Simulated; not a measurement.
# MgAu (Pm-3m): equation of state with a fit in Python

Wanted for MgAu (Pm-3m): an equation of state with a fit.

All numbers are computed with an electronic-structure code through its Python package. Level of theory: DFT PBEsol, plane waves, PAW.

### Step 1. The structure

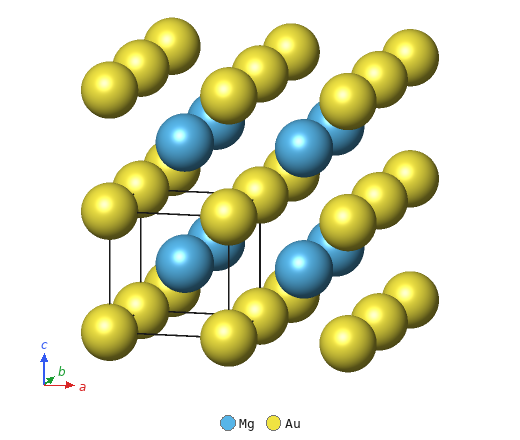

The starting structure, viewed slightly off an axis; magnesium blue, gold yellow. 2×2×2 cells are drawn. Atoms on cell faces are repeated.

The script holds or builds the structure itself.

### Step 2. The script

mgau.py reads:

```python
# -*- coding: utf-8 -*-
import argparse

import dft as az
import numpy as np
from pymatgen.analysis.eos import EOS

parser = argparse.ArgumentParser(description="Bulk modulus of MgAu from an E(V) curve.")
parser.add_argument("--xc", default="PBEsol", help="exchange-correlation functional")
parser.add_argument("--cutoff", type=float, default=420.0, help="plane-wave cutoff (eV)")
parser.add_argument("--occupations", default="fermi_dirac", help="how the bands are filled")
parser.add_argument("--sigma", type=float, required=True, help="smearing width (eV)")
parser.add_argument("--kgrid", type=int, nargs=3, default=[9, 9, 9], help="k-point sampling")
args = parser.parse_args()

vectors0 = np.array([
    [3.259, 0.0, 0.0],
    [0.0, 3.259, 0.0],
    [0.0, 0.0, 3.259],
])
sites = [
    ("Mg", [0.5, 0.5, 0.5]),
    ("Au", [0.0, 0.0, 0.0]),
]


def build(cell):
    crystal = az.Crystal(lattice=az.Lattice.of(cell))
    for symbol, position in sites:
        crystal = crystal.atom(symbol, position)
    return crystal

volumes, energies = [], []
for scale in np.linspace(0.95, 1.07, 5):
    cell = vectors0 * scale ** (1 / 3)
    base = (
        build(cell).calculation()
        .functional(args.xc)
        .pseudopotentials("paw")
        .basis(args.cutoff)
        .occupations(args.occupations, width=args.sigma)
        .kpoints(*args.kgrid)
    )
    data = base.run(threads=1).report
    volumes.append(abs(np.linalg.det(cell)) / len(sites))
    energies.append(data["free_energy_ev"] / len(sites))
    print(f"V = {volumes[-1]:8.4f} A^3/atom  F = {energies[-1]:.5f} eV/atom")

for form in ["birch_murnaghan"]:
    fit = EOS(eos_name=form).fit(volumes, energies)
    print(f"{form:18s} V0 {fit.v0:8.4f} A^3/atom  B0 {fit.b0_GPa:7.1f} GPa  B1 {fit.b1:5.2f}")
```

### Step 3. The input behind the calls

The engine receives this input (first run):

```yaml
crystal:
  lattice:
    - [3.203752038749989, 0.0, 0.0]
    - [0.0, 3.203752038749989, 0.0]
    - [0.0, 0.0, 3.203752038749989]
  atoms:
    - { symbol: Mg, position: [0.5, 0.5, 0.5] }
    - { symbol: Au, position: [0.0, 0.0, 0.0] }
basis:
  ecutwfc: 420.0
kpoints:
  mp_grid:
    grid: [9, 9, 9]
hamiltonian:
  xc: pbesol
  pseudopotentials:
    kind: paw
scf:
  occupations:
    method: fermi_dirac
    width: 0.1
```

### Step 4. Running it

Command:

```sh
$ python mgau.py --sigma 0.1
```

The log of the run:

```text
V =  16.4417 A^3/atom  F = -7460.15980 eV/atom
V =  16.9609 A^3/atom  F = -7460.17126 eV/atom
V =  17.4801 A^3/atom  F = -7460.17267 eV/atom
V =  17.9993 A^3/atom  F = -7460.16565 eV/atom
V =  18.5185 A^3/atom  F = -7460.15155 eV/atom
birch_murnaghan    V0  17.2977 A^3/atom  B0    91.9 GPa  B1  4.82
```

Wall time 6.1 s (1 thread of Arm Neoverse V2, shared host); peak memory 0.43 GiB.

### Step 5. Inputs of later runs

The engine's inputs for some of the other runs:

Run 2, against run 1:

```diff
@@ -3,3 +3,3 @@
-    - [3.203752038749989, 0.0, 0.0]
-    - [0.0, 3.203752038749989, 0.0]
-    - [0.0, 0.0, 3.203752038749989]
+    - [3.2371268577280365, 0.0, 0.0]
+    - [0.0, 3.2371268577280365, 0.0]
+    - [0.0, 0.0, 3.2371268577280365]
```

Run 3, against run 1:

```diff
@@ -3,3 +3,3 @@
-    - [3.203752038749989, 0.0, 0.0]
-    - [0.0, 3.203752038749989, 0.0]
-    - [0.0, 0.0, 3.203752038749989]
+    - [3.2698273220636684, 0.0, 0.0]
+    - [0.0, 3.2698273220636684, 0.0]
+    - [0.0, 0.0, 3.2698273220636684]
```

Run 4, against run 1:

```diff
@@ -3,3 +3,3 @@
-    - [3.203752038749989, 0.0, 0.0]
-    - [0.0, 3.203752038749989, 0.0]
-    - [0.0, 0.0, 3.203752038749989]
+    - [3.3018864970499573, 0.0, 0.0]
+    - [0.0, 3.3018864970499573, 0.0]
+    - [0.0, 0.0, 3.3018864970499573]
```

### Step 6. The engine's runs

The 5 runs, in the order started:

```
run  volume (Å³/atom)  energy from run 3 (meV/atom)  SCF cycles  CPU time (s)
  1            16.442                         12.87           6          0.93
  2            16.961                          1.42           6          0.77
  3            17.480                          0.00           6           0.8
  4            17.999                          7.02           6          0.82
  5            18.519                         21.12           6          0.82
```

Energies are free energies F = E - TS of the smeared occupations. 

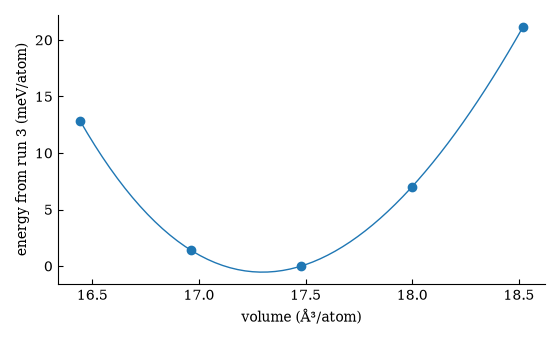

Energy against volume; the line is a third-order Birch-Murnaghan fit.

### Step 7. What came out

| quantity | value |
| --- | --- |
| runs compared | 5 |
| range of energy | 21.12 meV/atom |
| lowest point, volume (Å³/atom) | 17.480 |
| equilibrium volume (fit) | 17.30 Å³/atom |
| bulk modulus (fit) | 92 GPa |

A third-order Birch-Murnaghan fit through the 5 points has its minimum at 17.30 Å³ an atom, 0.1 % below the typed cell, with a bulk modulus of 92 GPa and dB/dP = 4.8. From that minimum the energy rises by 13.4 meV an atom on the compressed side and 21.7 meV on the expanded side. Reading the output:
- The mesh is modest for a metal, so energies can be off by several to tens of meV an atom and pressures by half a GPa or more; differences at equal mesh fare better.
- Spin-orbit coupling, which matters for elements this heavy, is left out.
